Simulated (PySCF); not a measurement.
# Run report: C$_{9}$H$_{12}$F$_{3}$Os (charge −1), energy and gradient calculation (part 1 of 2)

- system: C$_{9}$H$_{12}$F$_{3}$Os, charge −1, SMILES C=[CH][Os-]([CH]=C)([CH]=C)([CH]=C)[C](F)(F)F
- method: PBE0/def2-SVP, RKS, core potentials def2-svp (PySCF 2.14.0)

The geometry comes from this level: GFN2-xTB.

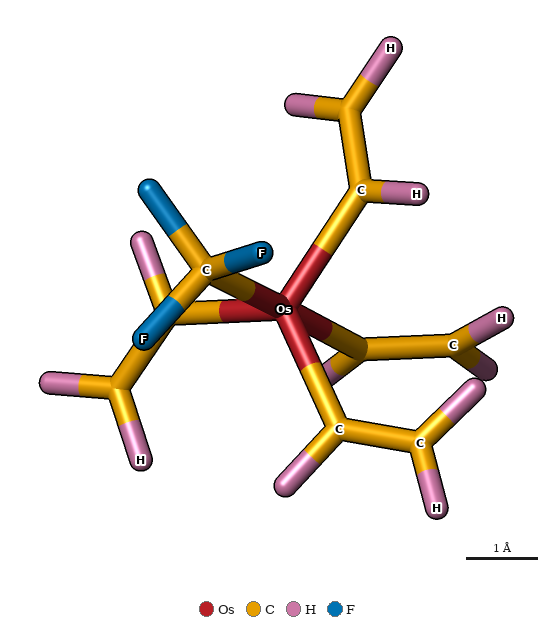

Figure 1. The structure as given in the input (stick view, seen at a tilt). Sticks mark near contacts. Bond lengths as drawn: C–C 1.32 to 1.33 Å, C–F 1.39 Å, C–H 1.08 to 1.11 Å and C–Os 2.00 to 2.10 Å.

**The input (run.py)**
```python
# C=[CH][Os-]([CH]=C)([CH]=C)([CH]=C)[C](F)(F)F
import pyscf.grad
from pyscf import gto, dft

molecule = gto.M(
    atom='''
Os  -0.254260  -0.040980   0.225700
C    0.798240   0.064830  -1.579390
C    2.090560   0.296090  -1.786130
H    0.235190  -0.103640  -2.509940
H    2.789430   0.471920  -0.979500
H    2.543090   0.322540  -2.776820
C   -1.317710  -0.184660   2.030120
F   -0.508120  -0.262040   3.159510
F   -2.110960  -1.320680   2.155220
F   -2.201010   0.833970   2.366530
C    0.718330   1.639000   0.713050
C    0.437090   2.906550   0.458640
H    1.545120   1.400480   1.407310
H   -0.347440   3.187940  -0.231180
H    0.974410   3.736040   0.906220
C    0.666600  -1.814590   0.325430
C    1.849670  -2.120340   0.833450
H   -0.028060  -2.627510   0.045590
H    2.572170  -1.357010   1.090700
H    2.178100  -3.139950   1.006040
C   -1.931440   0.139250  -0.859960
C   -2.584850  -0.782940  -1.550040
H   -2.381260   1.141660  -0.743830
H   -2.176470  -1.773760  -1.704690
H   -3.556430  -0.612160  -2.002060
''',
    verbose=4,
    charge=-1,
    ecp={'Os': 'def2-svp'},
    max_memory=9920,
    basis='def2-svp',
)

mf = dft.RKS(molecule)
mf.xc = 'pbe0'
mf = mf.density_fit(auxbasis='def2-universal-jkfit')
mf.kernel()
if not mf.converged:
    mf = mf.newton().run(mf.mo_coeff, mf.mo_occ)

energy = mf.e_tot
print('E = %.10f Eh' % energy)
grad = mf.Gradients().kernel()
mf.analyze()
```

Machine: 8 threads of Intel Xeon (Granite Rapids), 64 GiB of memory available, shared host.

Launch command:
```bash
OMP_NUM_THREADS=8 python run.py
```

**The program's output**
```
PySCF version 2.14.0

[INPUT] num. atoms = 25
[INPUT] num. electrons = 110
[INPUT] charge = -1
[INPUT] spin (= nelec alpha-beta = 2S) = 0
[INPUT] symmetry False subgroup None
[INPUT] Mole.unit = angstrom
[INPUT] Symbol           X                Y                Z      unit          X                Y                Z       unit  Magmom
[INPUT]  1 Os    -0.254260000000  -0.040980000000   0.225700000000 AA   -0.480481764432  -0.077440976585   0.426511186314 Bohr   0.0
[INPUT]  2 C      0.798240000000   0.064830000000  -1.579390000000 AA    1.508454981673   0.122510944656  -2.984614543877 Bohr   0.0
[INPUT]  3 C      2.090560000000   0.296090000000  -1.786130000000 AA    3.950585846971   0.559529008222  -3.375296522869 Bohr   0.0
[INPUT]  4 H      0.235190000000  -0.103640000000  -2.509940000000 AA    0.444444687236  -0.195851215550  -4.743099189091 Bohr   0.0
[INPUT]  5 H      2.789430000000   0.471920000000  -0.979500000000 AA    5.271258743646   0.891799552705  -1.850986739011 Bohr   0.0
[INPUT]  6 H      2.543090000000   0.322540000000  -2.776820000000 AA    4.805743610120   0.609512264217  -5.247429297215 Bohr   0.0
[INPUT]  7 C     -1.317710000000  -0.184660000000   2.030120000000 AA   -2.490111011601  -0.348956826162   3.836370800002 Bohr   0.0
[INPUT]  8 F     -0.508120000000  -0.262040000000   3.159510000000 AA   -0.960207638414  -0.495183833681   5.970608587825 Bohr   0.0
[INPUT]  9 F     -2.110960000000  -1.320680000000   2.155220000000 AA   -3.989136259912  -2.495723498191   4.072775538185 Bohr   0.0
[INPUT] 10 F     -2.201010000000   0.833970000000   2.366530000000 AA   -4.159306097429   1.575974896104   4.472093565567 Bohr   0.0
[INPUT] 11 C      0.718330000000   1.639000000000   0.713050000000 AA    1.357446967059   3.097261118162   1.347469213121 Bohr   0.0
[INPUT] 12 C      0.437090000000   2.906550000000   0.458640000000 AA    0.825980391786   5.492583467355   0.866703989771 Bohr   0.0
[INPUT] 13 H      1.545120000000   1.400480000000   1.407310000000 AA    2.919853629588   2.646523642931   2.659430472362 Bohr   0.0
[INPUT] 14 H     -0.347440000000   3.187940000000  -0.231180000000 AA   -0.656566444719   6.024333501546  -0.436866885477 Bohr   0.0
[INPUT] 15 H      0.974410000000   3.736040000000   0.906220000000 AA    1.841368033037   7.060092390420   1.712507608603 Bohr   0.0
[INPUT] 16 C      0.666600000000  -1.814590000000   0.325430000000 AA    1.259691434635  -3.429078128375   0.614973572717 Bohr   0.0
[INPUT] 17 C      1.849670000000  -2.120340000000   0.833450000000 AA    3.495369720824  -4.006861890960   1.574992238519 Bohr   0.0
[INPUT] 18 H     -0.028060000000  -2.627510000000   0.045590000000 AA   -0.053025715055  -4.965274289556   0.086152614019 Bohr   0.0
[INPUT] 19 H      2.572170000000  -1.357010000000   1.090700000000 AA    4.860696845823  -2.564377248296   2.061124284063 Bohr   0.0
[INPUT] 20 H      2.178100000000  -3.139950000000   1.006040000000 AA    4.116012471915  -5.933645544828   1.901140070357 Bohr   0.0
[INPUT] 21 C     -1.931440000000   0.139250000000  -0.859960000000 AA   -3.649892626030   0.263144362846  -1.625088878081 Bohr   0.0
[INPUT] 22 C     -2.584850000000  -0.782940000000  -1.550040000000 AA   -4.884658573082  -1.479542171967  -2.929151082121 Bohr   0.0
[INPUT] 23 H     -2.381260000000   1.141660000000  -0.743830000000 AA   -4.499929231382   2.157424727371  -1.405634983235 Bohr   0.0
[INPUT] 24 H     -2.176470000000  -1.773760000000  -1.704690000000 AA   -4.112932218332  -3.351920610709  -3.221397227285 Bohr   0.0
[INPUT] 25 H     -3.556430000000  -0.612160000000  -2.002060000000 AA   -6.720678681187  -1.156814744414  -3.783345084947 Bohr   0.0

nuclear repulsion = 964.134519374792
number of shells = 120
number of NR pGTOs = 429
number of NR cGTOs = 260
basis = def2-svp
ecp = {'Os': 'def2-svp'}

******** <class 'pyscf.df.df_jk.DFRKS'> ********
method = DFRKS
initial guess = minao
damping factor = 0
level_shift factor = 0
DIIS = <class 'pyscf.scf.diis.CDIIS'>
diis_start_cycle = 1
diis_space = 8
diis_damp = 0
SCF conv_tol = 1e-09
SCF conv_tol_grad = None
SCF max_cycles = 50
direct_scf = False
XC library pyscf.dft.libxc version 7.0.0
    S. Lehtola, C. Steigemann, M. J.T. Oliveira, and M. A.L. Marques.,  SoftwareX 7, 1–5 (2018)
XC functionals = pbe0
radial grids:
    Treutler-Ahlrichs [JCP 102, 346 (1995); DOI:10.1063/1.469408] (M4) radial grids

becke partition: Becke, JCP 88, 2547 (1988); DOI:10.1063/1.454033
pruning grids: <function nwchem_prune>
grids dens level: 3
symmetrized grids: False
atomic radii adjust function: <function treutler_atomic_radii_adjust>
small_rho_cutoff = 0
Set gradient conv threshold to 3.16228e-05
Initial guess from minao.
tot grids = 311856
******** <class 'pyscf.df.df.DF'> ********
auxbasis = def2-universal-jkfit
init E= -727.621016070769
  HOMO = -0.509183339485834  LUMO = -0.426049618772788  gap/eV = 2.26218
cycle= 1 E= -737.986824185163  delta_E= -10.4  |g|= 2.04  |ddm|= 9.94
  HOMO = 0.220234758017838  LUMO = 0.241118192139682  gap/eV = 0.56827
cycle= 2 E= -725.056577314719  delta_E= 12.9  |g|= 5.65  |ddm|= 37.6
  HOMO = -0.100306952031873  LUMO = 0.0280245121177243  gap/eV = 3.49208
cycle= 3 E= -738.878230559146  delta_E= -13.8  |g|= 0.941  |ddm|= 37.5
  HOMO = -0.072108582931422  LUMO = 0.0705815278179934  gap/eV = 3.88280
cycle= 4 E= -739.043444222378  delta_E= -0.165  |g|= 0.549  |ddm|=  1.3
  HOMO = -0.0621750844434898  LUMO = 0.0812982739197564  gap/eV = 3.90411
cycle= 5 E= -739.096515217981  delta_E= -0.0531  |g|= 0.123  |ddm|= 0.498
  HOMO = -0.0642987045191384  LUMO = 0.0848406102654626  gap/eV = 4.05829
cycle= 6 E= -739.098966048895  delta_E= -0.00245  |g|= 0.0658  |ddm|= 0.19
  HOMO = -0.0677666775446969  LUMO = 0.0813027912797421  gap/eV = 4.05639
cycle= 7 E= -739.099894248327  delta_E= -0.000928  |g|= 0.0174  |ddm|= 0.0731
  HOMO = -0.0679029582827091  LUMO = 0.0806959342231433  gap/eV = 4.04358
cycle= 8 E= -739.099955528998  delta_E= -6.13e-05  |g|= 0.00866  |ddm|= 0.022
  HOMO = -0.0684131073622198  LUMO = 0.0804499189551615  gap/eV = 4.05077
cycle= 9 E= -739.099971496657  delta_E= -1.6e-05  |g|= 0.00263  |ddm|= 0.00807
  HOMO = -0.0684383475256532  LUMO = 0.0804228845373594  gap/eV = 4.05072
cycle= 10 E= -739.099972496296  delta_E= -1e-06  |g|= 0.00187  |ddm|= 0.00334
  HOMO = -0.0685670986475873  LUMO = 0.0803066917498177  gap/eV = 4.05106
cycle= 11 E= -739.099973313797  delta_E= -8.18e-07  |g|= 0.000477  |ddm|= 0.00253
  HOMO = -0.0685835816687764  LUMO = 0.0803027659832535  gap/eV = 4.05140
cycle= 12 E= -739.099973372838  delta_E= -5.9e-08  |g|= 0.000134  |ddm|= 0.000667
  HOMO = -0.068577766464017  LUMO = 0.0803101514128142  gap/eV = 4.05145
cycle= 13 E= -739.099973379275  delta_E= -6.44e-09  |g|= 7.49e-05  |ddm|= 0.000284
  HOMO = -0.0685771086871097  LUMO = 0.0803104827396715  gap/eV = 4.05144
cycle= 14 E= -739.099973381579  delta_E= -2.3e-09  |g|= 2.7e-05  |ddm|= 0.000136
  HOMO = -0.0685775934433131  LUMO = 0.0803107515351778  gap/eV = 4.05146
cycle= 15 E= -739.099973382366  delta_E= -7.87e-10  |g|= 1.48e-05  |ddm|= 0.00012
  HOMO = -0.0685792183621724  LUMO = 0.0803090479917318  gap/eV = 4.05146
```

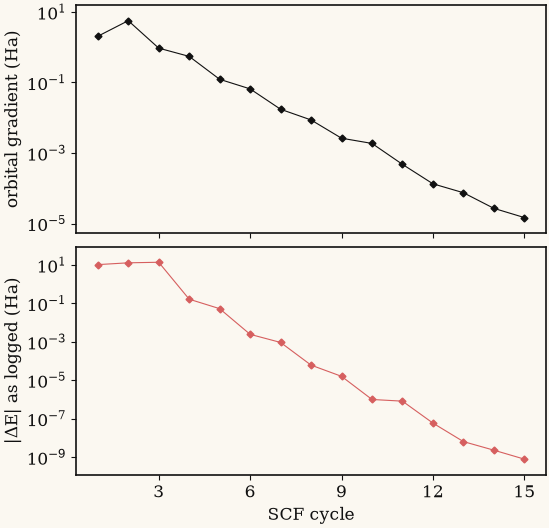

Figure 2. Convergence of the self-consistent field: orbital gradient and size of the energy change against the SCF cycle. The residual comes down, with one marked jump up, by a factor of about 3, at step 2.

```
Extra cycle  E= -739.099973382306  delta_E= 6.05e-11  |g|= 3.12e-05  |ddm|= 6.49e-05
converged SCF energy = -739.099973382306
E = -739.0999733823 Eh

******** <class 'pyscf.df.grad.rks.Gradients'> for <class 'pyscf.df.df_jk.DFRKS'> ********
unit = Eh/Bohr
grid_response = False
--------------- DFRKS gradients ---------------
         x                y                z
0 Os     0.0046405629    -0.0041396179     0.0096979606
1 C     0.0086585031     0.0002315612     0.0057667905
2 C    -0.0098200327    -0.0017621340     0.0068264039
3 H     0.0042939446     0.0013067218     0.0037110499
4 H    -0.0077658215    -0.0024492929    -0.0104755315
5 H    -0.0029119469     0.0002237063     0.0082382026
6 C     0.0128073846     0.0039223373    -0.0281649191
7 F     0.0029171722    -0.0011622790     0.0063365375
8 F    -0.0044934095    -0.0058030096     0.0030956969
9 F    -0.0064079648     0.0047498154     0.0054971968
10 C     0.0012684204     0.0280127623    -0.0055474014
11 C     0.0037880863    -0.0106952989     0.0068492625
12 H     0.0005807671     0.0035184477    -0.0000034853
13 H     0.0079081531    -0.0017912493     0.0059651854
14 H    -0.0058045193    -0.0036888508    -0.0050188108
15 C     0.0226076041    -0.0119544426    -0.0005657094
16 C    -0.0133540686    -0.0002897275    -0.0016641759
17 H     0.0030574176    -0.0032717993     0.0010416556
18 H    -0.0056030492    -0.0075425551    -0.0032558104
19 H     0.0004099765     0.0083556656     0.0005892633
20 C    -0.0189406530    -0.0102106203    -0.0171141702
21 C     0.0023131027     0.0102084898     0.0091738727
22 H    -0.0031659919    -0.0007732088    -0.0031385358
23 H    -0.0039800539     0.0089176620     0.0002956559
24 H     0.0070502251    -0.0042347873     0.0021029823
----------------------------------------------
**** SCF Summaries ****
Total Energy =                        -739.099973382305961
Nuclear Repulsion Energy =             964.134519374791580
One-electron Energy =                -2979.983451725921441
Two-electron Energy =                 1276.748958968823899
Two-electron Coulomb Energy =         1370.272660560309760
DFT Exchange-Correlation Energy =      -93.523701591485889
HOMO-LUMO gap [eV] =                     4.051456089604666
**** MO energy ****
MO #1   energy= -24.6085703995298  occ= 2
MO #2   energy= -24.6077222973373  occ= 2
MO #3   energy= -24.607006122175   occ= 2
MO #4   energy= -10.247857598116   occ= 2
MO #5   energy= -10.1130915720153  occ= 2
MO #6   energy= -10.1121988887854  occ= 2
MO #7   energy= -10.11143153857    occ= 2
MO #8   energy= -10.0926283116492  occ= 2
MO #9   energy= -10.0897358202225  occ= 2
MO #10  energy= -10.0889563175873  occ= 2
MO #11  energy= -10.0548045985318  occ= 2
MO #12  energy= -10.0507765315015  occ= 2
MO #13  energy= -3.3433873465298   occ= 2
MO #14  energy= -1.77561724444635  occ= 2
MO #15  energy= -1.7744940578842   occ= 2
MO #16  energy= -1.74460595252577  occ= 2
MO #17  energy= -1.11353367487625  occ= 2
MO #18  energy= -1.02604240083733  occ= 2
MO #19  energy= -1.02513854078183  occ= 2
MO #20  energy= -0.643600510658128 occ= 2
MO #21  energy= -0.637421661052874 occ= 2
MO #22  energy= -0.635992180508887 occ= 2
MO #23  energy= -0.592252341955565 occ= 2
MO #24  energy= -0.516491627013778 occ= 2
MO #25  energy= -0.45331829922306  occ= 2
MO #26  energy= -0.44786546447623  occ= 2
MO #27  energy= -0.446841438023177 occ= 2
MO #28  energy= -0.403498012864817 occ= 2
MO #29  energy= -0.399402106681334 occ= 2
MO #30  energy= -0.398790409263429 occ= 2
MO #31  energy= -0.374995974774657 occ= 2
MO #32  energy= -0.343022766327074 occ= 2
MO #33  energy= -0.341146353480973 occ= 2
MO #34  energy= -0.335869244745623 occ= 2
MO #35  energy= -0.303806315875185 occ= 2
MO #36  energy= -0.298221278173434 occ= 2
MO #37  energy= -0.292051315512387 occ= 2
MO #38  energy= -0.290713655102955 occ= 2
MO #39  energy= -0.288289794527151 occ= 2
MO #40  energy= -0.286317406910083 occ= 2
MO #41  energy= -0.250529187726687 occ= 2
MO #42  energy= -0.25000465769161  occ= 2
MO #43  energy= -0.244181539030207 occ= 2
MO #44  energy= -0.231308858623631 occ= 2
MO #45  energy= -0.20360285368989  occ= 2
MO #46  energy= -0.200586585174436 occ= 2
MO #47  energy= -0.19438294812395  occ= 2
MO #48  energy= -0.192673999793903 occ= 2
MO #49  energy= -0.189925298103    occ= 2
MO #50  energy= -0.167257895939861 occ= 2
MO #51  energy= -0.15609233422858  occ= 2
MO #52  energy= -0.102085794497679 occ= 2
MO #53  energy= -0.0784246631569002 occ= 2
MO #54  energy= -0.0738674831556547 occ= 2
MO #55  energy= -0.0685792183621724 occ= 2
MO #56  energy= 0.0803090479917318 occ= 0
MO #57  energy= 0.0876950976058866 occ= 0
MO #58  energy= 0.148855310733143  occ= 0
MO #59  energy= 0.168583818081128  occ= 0
MO #60  energy= 0.172234888458184  occ= 0
MO #61  energy= 0.1936021187437    occ= 0
MO #62  energy= 0.200408757309999  occ= 0
MO #63  energy= 0.206204996095397  occ= 0
MO #64  energy= 0.213931821367355  occ= 0
MO #65  energy= 0.236306246693693  occ= 0
MO #66  energy= 0.240002821846936  occ= 0
MO #67  energy= 0.241299098024947  occ= 0
MO #68  energy= 0.252696868061545  occ= 0
MO #69  energy= 0.27583340865434   occ= 0
MO #70  energy= 0.285758070260391  occ= 0
MO #71  energy= 0.290443853969392  occ= 0
MO #72  energy= 0.306212289864423  occ= 0
MO #73  energy= 0.310729881274406  occ= 0
MO #74  energy= 0.316671699820682  occ= 0
MO #75  energy= 0.341904996400865  occ= 0
MO #76  energy= 0.344372910040746  occ= 0
MO #77  energy= 0.352299229275884  occ= 0
MO #78  energy= 0.374925251303158  occ= 0
MO #79  energy= 0.380187166719857  occ= 0
MO #80  energy= 0.389476427170965  occ= 0
MO #81  energy= 0.417777272189404  occ= 0
MO #82  energy= 0.460951212905481  occ= 0
MO #83  energy= 0.479936040412565  occ= 0
MO #84  energy= 0.487028028579273  occ= 0
MO #85  energy= 0.509593946163944  occ= 0
MO #86  energy= 0.527360328413938  occ= 0
MO #87  energy= 0.550835248093775  occ= 0
MO #88  energy= 0.552342100878578  occ= 0
MO #89  energy= 0.556394665419157  occ= 0
MO #90  energy= 0.579192539764784  occ= 0
MO #91  energy= 0.604613190630557  occ= 0
MO #92  energy= 0.610986339637845  occ= 0
MO #93  energy= 0.621856806960822  occ= 0
MO #94  energy= 0.626302753361016  occ= 0
MO #95  energy= 0.637081734768441  occ= 0
MO #96  energy= 0.657146316568753  occ= 0
MO #97  energy= 0.664552910714206  occ= 0
MO #98  energy= 0.679821766159487  occ= 0
MO #99  energy= 0.687718013487252  occ= 0
MO #100 energy= 0.698254863513765  occ= 0
MO #101 energy= 0.705821616650293  occ= 0
MO #102 energy= 0.719978500835222  occ= 0
MO #103 energy= 0.723925661378582  occ= 0
MO #104 energy= 0.732091974464238  occ= 0
MO #105 energy= 0.748858945406729  occ= 0
MO #106 energy= 0.767437605725917  occ= 0
MO #107 energy= 0.775194925022638  occ= 0
MO #108 energy= 0.77834597834785   occ= 0
MO #109 energy= 0.79312433388468   occ= 0
MO #110 energy= 0.804575114366928  occ= 0
MO #111 energy= 0.813661731297572  occ= 0
MO #112 energy= 0.82121091981293   occ= 0
MO #113 energy= 0.823670234137822  occ= 0
MO #114 energy= 0.827036702086259  occ= 0
MO #115 energy= 0.832247796636198  occ= 0
MO #116 energy= 0.835240979061965  occ= 0
MO #117 energy= 0.840788315326918  occ= 0
MO #118 energy= 0.860631628017066  occ= 0
MO #119 energy= 0.869472947244834  occ= 0
MO #120 energy= 0.876740214052954  occ= 0
MO #121 energy= 0.887738555625789  occ= 0
MO #122 energy= 0.889646299130738  occ= 0
MO #123 energy= 0.906805478238413  occ= 0
MO #124 energy= 0.919916203476287  occ= 0
MO #125 energy= 0.947097915071308  occ= 0
MO #126 energy= 0.948794339560486  occ= 0
MO #127 energy= 0.995230880377335  occ= 0
MO #128 energy= 1.00736136715817   occ= 0
MO #129 energy= 1.02480180486055   occ= 0
MO #130 energy= 1.02739575901065   occ= 0
MO #131 energy= 1.05422536806968   occ= 0
MO #132 energy= 1.0687133495109    occ= 0
MO #133 energy= 1.07735322037165   occ= 0
MO #134 energy= 1.09754178418967   occ= 0
MO #135 energy= 1.1264827443928    occ= 0
MO #136 energy= 1.13908009563928   occ= 0
MO #137 energy= 1.19211513295238   occ= 0
MO #138 energy= 1.25867793049011   occ= 0
MO #139 energy= 1.28143521470524   occ= 0
MO #140 energy= 1.30696571172833   occ= 0
MO #141 energy= 1.3124116335706    occ= 0
MO #142 energy= 1.33562760446926   occ= 0
```

Cost: the PySCF run behind this (25 atoms in its input) needed 46 s of wall time on 8 threads of Intel Xeon 6975P-C (Granite Rapids). The machine was shared with other jobs, which can slow a run.
